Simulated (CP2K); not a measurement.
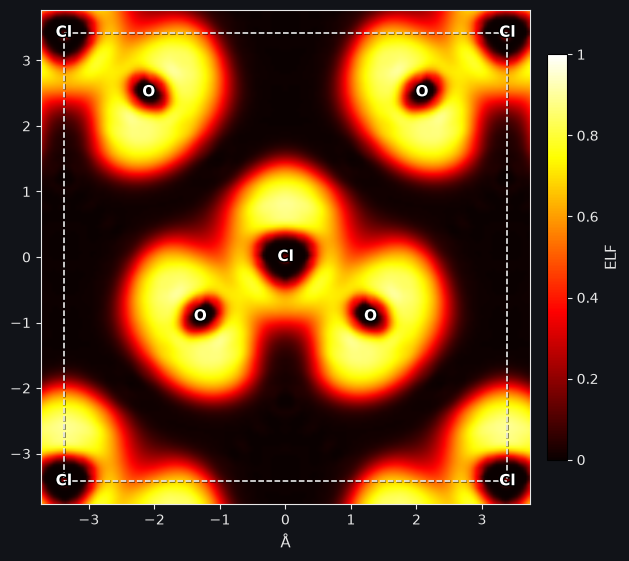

*CsClO₂. ELF on the (001) plane of the conventional cell.*

Space group Cmcm; a cell that goes back to a database of computed crystals (as listed there, or changed since), not necessarily the ambient phase; not relaxed (largest force 0.8 eV/Å); computed pressure about 3 GPa in this cell.

Level of theory: Kohn-Sham DFT of a periodic cell, revPBE, GTH-PBE with UZH-TZVP basis in CP2K.

Interpret the plot.

Atoms in the plane: Cl and O.
Cl–O (1.58 Å): the ELF peaks at about 0.80 between the atoms.
The ELF also peaks beside Cl, away from the bonds: lone-pair regions.

Does the calculation give a band gap?

It is gapped, with a Kohn–Sham gap of 2.4 eV on the k-point mesh (the band edges may lie off the mesh, which would make the gap smaller).

Run time: the CP2K run behind this (8 atoms in its input) needed 60 s on one thread of Intel Xeon 6975P-C (Granite Rapids). The command was `OMP_NUM_THREADS=1 cp2k.psmp -i csclo2_dos.inp -o csclo2_dos.out`. The host was shared with other jobs, which can slow a run.
